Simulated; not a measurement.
**HgPd: single-point calculation**

The run: single-point calculation of HgPd (Pm, 2 atoms in the cell). Method and program: DFT PBEsol, scalar-relativistic, plane waves, PAW, no spin polarisation.

The structure derives from an entry of the Crystallography Open Database. It belongs to a series of runs on one base structure; here: atom 1 (Hg) moved by (-0.450, -0.450) A along y and z. Figures and captions count atoms from 1; the log counts them from 0 in places.

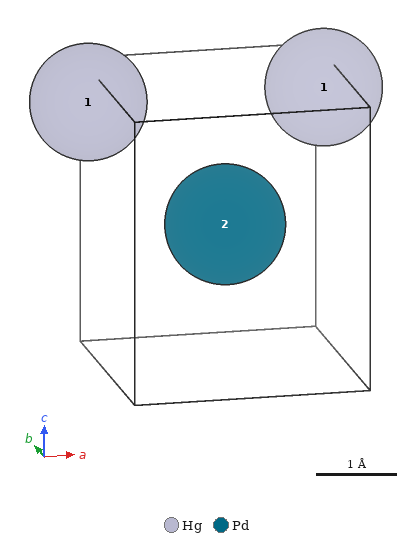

**Figure 1.** The input geometry (spheres-only view of the cell of the calculation, seen slightly off an axis; atoms are numbered from 1 in the order of the input). An atom can appear more than once, as a periodic image.

### The input
```yaml
crystal:
  lattice:
    - [3.0299525574, 0.0, 0.0]
    - [0.0, 3.0299525574, 0.0]
    - [0.0, 0.0, 3.692]
  atoms:
    - { symbol: Hg, position: [0.0, -0.1485171769, -0.1218851571] }
    - { symbol: Pd, position: [0.5, 0.5, 0.5] }
basis:
  ecutwfc: 420
kpoints:
  mp_grid: { grid: [16, 16, 14] }
hamiltonian:
  xc: pbesol
scf:
  occupations: { method: gaussian, width: 0.15 }
output:
  forces: true
  stress: true
  eigenvalues: true
  write_density: true
  write_potential: true
  elf: true
  volumetric_format: npy
```

Hardware: 1 thread of Arm Neoverse V1, 24 GiB of memory available, shared host.

Launched with:
```bash
dft run input.yaml --threads 1 --pin off --max-ram 2560MiB --backend cpu --events-out ev --progress --plain --runs-dir out
```

### Log
```
Engine: dft, aarch64-unknown-linux-gnu
Pseudopotentials: kind: paw
Pseudopotential: Hg, paw, valence charge 20, recommended cutoff 420 eV (normal), Hg.paw
Pseudopotential: Pd, paw, valence charge 18, recommended cutoff 420 eV (normal), Pd.paw
Functional definition: PBEsol
  exchange = pbesol_x
  correlation = pbesol_c
Crystal: 2 atoms, lattice volume = 33.895 Å³
Basis set: ecut = 420 eV, 629 PW (Γ), exchange–correlation on 48×48×50 points (8 copies of the dense FFT grid, shifted against one another)
Bands: 23, of which v1, the nominal top of the filled ones, is band 19 counted from 1 (18 counted from 0)
Symmetry: 2 space group operations
Space group: Pm (ITA 6), of the structure as read, at distance tolerance 3.2e-5 Å
k-points: 1026 of 3584 (time reversal used)
Non-local potential: Hg, projectors of the file, l = 0: 3, l = 1: 2, l = 2: 2, l = 3: 1
Non-local potential: Pd, projectors of the file, l = 0: 2, l = 1: 2, l = 2: 2, l = 3: 1
PAW form: soft (Blöchl's): semilocal exchange-correlation on the pseudo side does not see the compensation charge
PAW frozen core: Hg, regenerated for the run's functional, and the local potential with it (the file was generated under x = pbe(κ = 0.804, μ = 0.2195149727645171), c = pbe(β = 0.06672455060314922))
PAW frozen core: Pd, regenerated for the run's functional, and the local potential with it (the file was generated under x = pbe(κ = 0.804, μ = 0.2195149727645171), c = pbe(β = 0.06672455060314922))
PAW one-centre angular grid: Hg, 590 points (default); XC on 64 Gauss nodes
PAW one-centre angular grid: Pd, 590 points (default); XC on 64 Gauss nodes
Initial density: superposition of atomic densities (neutral atoms: chi_scale 0, normalization atom), corrected by the library's trained network
Initial wavefunctions: pseudopotential atomic-orbital guess
Functional: x = pbesol(κ = 0.804, μ = 0.12345679012345678), c = pbesol(β = 0.046)
SCF iter   1: F=—  HF=-20573.427581 eV  |F-HF|=—  |Δ(HF+E_count)|=         —  Δρ=1.10e-2  dr2=3.85e-2  ethr=1.77e-3  ⟨swp⟩=5.1  Hψ=96047  notcnv=0
preconditioner: auto → Kerker (q_TF=auto, 2.781 Å⁻¹)  [metal: Δε(μ)=0.009 eV  Ē_g=11.465 eV  σ=0.150 eV  W_gap=0.03  n_scr=14 (ndim 8)  ℏωp=29.9 eV  f_vac=0.000  D(μ)=0.60/eV (n_scr^D=2)]
SCF iter   2: F=—  HF=-20573.420362 eV  |F-HF|=—  |Δ(HF+E_count)|=   7.22e-3  Δρ=3.14e-3  dr2=1.58e-3  ethr=1.01e-4  ⟨swp⟩=2.2  Hψ=39829  notcnv=0
SCF iter   3: F=—  HF=-20573.420091 eV  |F-HF|=—  |Δ(HF+E_count)|=   2.71e-4  Δρ=1.45e-3  dr2=3.56e-4  ethr=4.15e-6  ⟨swp⟩=1.9  Hψ=30925  notcnv=0
SCF iter   4: F=—  HF=-20573.420032 eV  |F-HF|=—  |Δ(HF+E_count)|=   5.92e-5  Δρ=2.04e-4  dr2=1.24e-5  ethr=9.37e-7  ⟨swp⟩=2.6  Hψ=39261  notcnv=0
SCF iter   5: F=—  HF=-20573.420027 eV  |F-HF|=—  |Δ(HF+E_count)|=   4.43e-6  Δρ=4.93e-5  dr2=1.06e-6  ethr=3.27e-8  ⟨swp⟩=2.2  Hψ=34215  notcnv=0
SCF iter   6: F=-20573.420027 eV  HF=-20573.420027 eV  |F-HF|=3.35e-8  |Δ(HF+E_count)|=   1.77e-7  Δρ=1.42e-5  dr2=8.09e-8  ethr=2.63e-10  ⟨swp⟩=9.0  Hψ=154637  notcnv=0
SCF 1 converged in 6 iterations: F = -20573.420027 eV  dr2 = 8.09e-8
  greatest PAW one-centre occupation: 1.000 electrons in one spin orbital (limit 2), on the Hg atom at site 0 (counted from 0), in its partial waves of l = 0
```

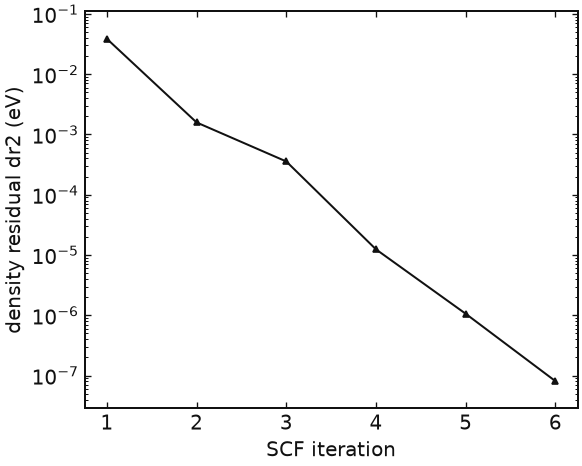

**Figure 2.** Convergence of the self-consistent field: density residual dr2 against the SCF iteration. The residual falls at every step.

```
SCF converged after 6 iterations
Free energy (F): -20573.420027 eV
Harris-Foulkes:  -20573.420027 eV  (|F-HF|=3.35e-8)
Internal energy: -20573.413152 eV  (E = F + TS)
E sigma→0 (E₀):  -20573.416590 eV
Entropy (-TS):   -0.006875 eV (-3.437 meV/atom)
Fermi energy:    19.611510 eV
--- Per-component energies (eV) ---
  E_band       = -451.221897
  E_kinetic    = 1127.805929
  E_local      = -4220.059204  (includes V_loc(G=0)·N_el)
  E_nonlocal   = 297.091367
  E_hartree    = 1798.343574
  E_xc         = -389.731622
  E_vxc        = -477.031376  (∫ρ·V_xc dr)
  E_paw        = -13487.342260  (= ΣΔE_a)
  E_vpaw       = -775.724862  (= ΣTr[D̂ρ^β])
  E_aug_tail   = 0.001104  (compensation charges beyond the density's cutoff)
  E_ewald      = -5700.153215
  E_core_change = 0.631175  (= ΣΔE_core)
  E_smearing   = -0.006875  (= −TS)
  E_closure    = 0.000000  (closes the sum)
  Σ components = -20573.420027   (vs F -20573.420027, Δ=0.00e0)
--- Forces (eV/Å), atoms counted from 1 ---
  atom   1  Hg     0.00000000     4.27272784     6.23912932
  atom   2  Pd     0.00000000    -4.27266823    -6.23916563
  max |Σ_I F_I| component: 5.96e-5 eV/Å
--- Stress (GPa, compression-positive) ---
       44.744510       0.000000       0.000000
        0.000000      20.773103      26.288694
        0.000000      26.288692      32.932504
  P = ⅓ Tr σ = 32.8167 GPa (328.167 kbar)
--- Band table (eV; the first three rows and the last of 1026) ---
  k-point 0: bands = ["-95.6847", "-64.6551", "-44.1475", "-44.1166", "-44.0360", "-30.5272", "-30.4745", "-30.3397", "9.7604", "10.5347", "11.1097", "11.7496", "12.4532", "12.9900", "15.9700", "16.5972", "17.6775", "17.7012", "18.5163", "23.5213", "27.2110", "27.8444", "29.1828"]
  k-point 1: bands = ["-95.6847", "-64.6551", "-44.1475", "-44.1166", "-44.0361", "-30.5275", "-30.4745", "-30.3397", "9.8106", "10.5455", "11.1380", "11.7548", "12.4433", "12.9868", "15.9706", "16.5748", "17.6647", "17.6997", "18.4909", "22.9069", "27.9194", "27.9796", "29.2278"]
  k-point 2: bands = ["-95.6847", "-64.6551", "-44.1477", "-44.1165", "-44.0362", "-30.5285", "-30.4746", "-30.3399", "9.9514", "10.5744", "11.2310", "11.7699", "12.4155", "12.9774", "15.9699", "16.5070", "17.6245", "17.6917", "18.4272", "21.7207", "28.3719", "29.2932", "29.4578"]
  k-point 1025: bands = ["-95.6823", "-64.6450", "-44.1685", "-44.1584", "-44.0529", "-30.5489", "-30.5442", "-30.3828", "11.0993", "11.4935", "11.5728", "12.7839", "13.6161", "14.9935", "15.3687", "15.5878", "17.7833", "18.4779", "21.6886", "23.3211", "23.7670", "26.1368", "26.1381"]
```

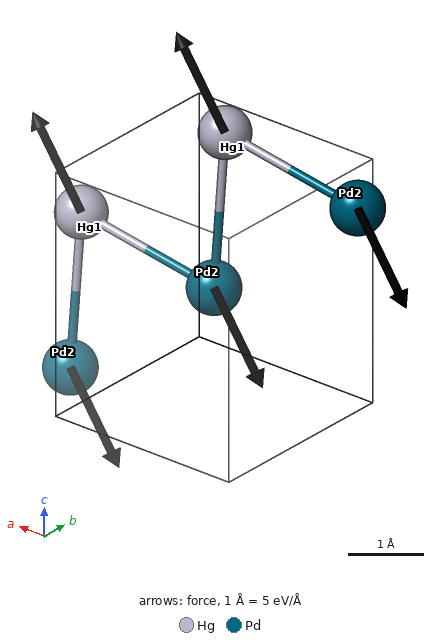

**Figure 3.** Forces on the atoms as black arrows (ball-and-stick view of the cell of the calculation, set on other vectors, seen at an oblique angle; bonded neighbours outside the cell are drawn too; atoms are numbered from 1 in the order of the input). The largest act on Hg1 (7.56 eV/Å); Pd2 (7.56 eV/Å). The geometry is not a stationary point of this energy.

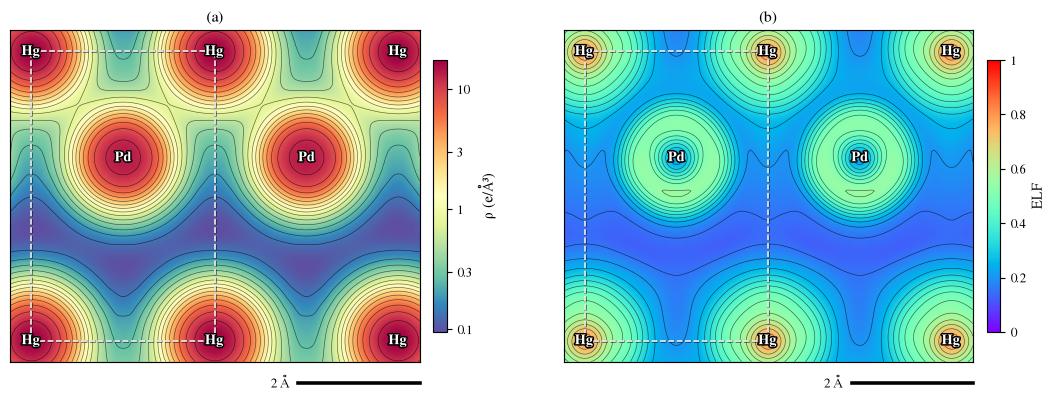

**Figure 4.** (a) valence pseudo-density; (b) electron localisation function on the (101̄) plane of the conventional cell. The section cuts through Hg and Pd sites. Hg–Pd (2.32 Å): ρ at the midpoint is about 0.76 e/Å³; the ELF is about 0.25 at the midpoint (no shared electron pair). Away from the nuclei the density in this plane falls to 0.1 e/Å³ at its lowest. The strong features right at Hg and Pd lie inside the PAW spheres (semicore, d or f shells) and say nothing about bonding. In a PAW calculation such maps are meaningful between the atoms, not at the nuclei.

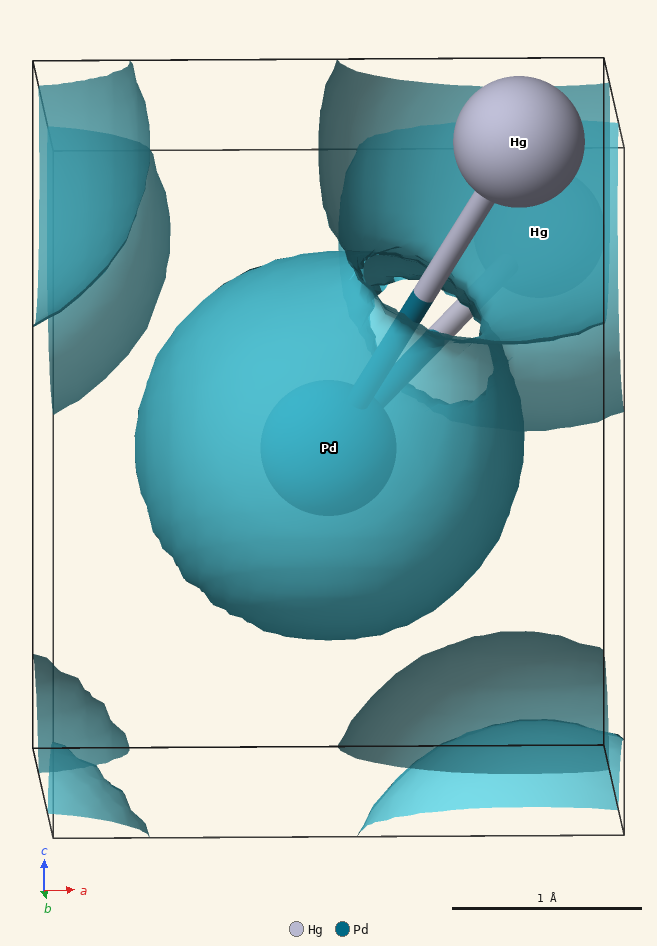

**Figure 5.** Isosurface of the valence pseudo-density at 0.6 e/Å³ (cyan), seen at an oblique angle. Sticks mark near contacts. The outline is the cell set on symmetry axes. At this value the density is joined into chains; it holds about 85 % of the electrons treated as valence (semicore included). On the grid the lowest density along these lines, outside the cores, is 0.76 e/Å³ (Hg–Pd, 2.32 Å).

### Results in brief

- outcome: converged
- space group (tolerance 0.01 Å): Pm (6)
- electrons treated: 38
- free energy: −20573.4200 eV
- Fermi energy: 19.612 eV
- gap on the k-point mesh: none (metallic)
- pressure: 32.82 GPa
- largest force (length of the vector): 7.562 eV/Å
- wall time: 89 s
- peak memory: 0.92 GiB

### Notes

Spin–orbit coupling is left out, which matters for Hg.
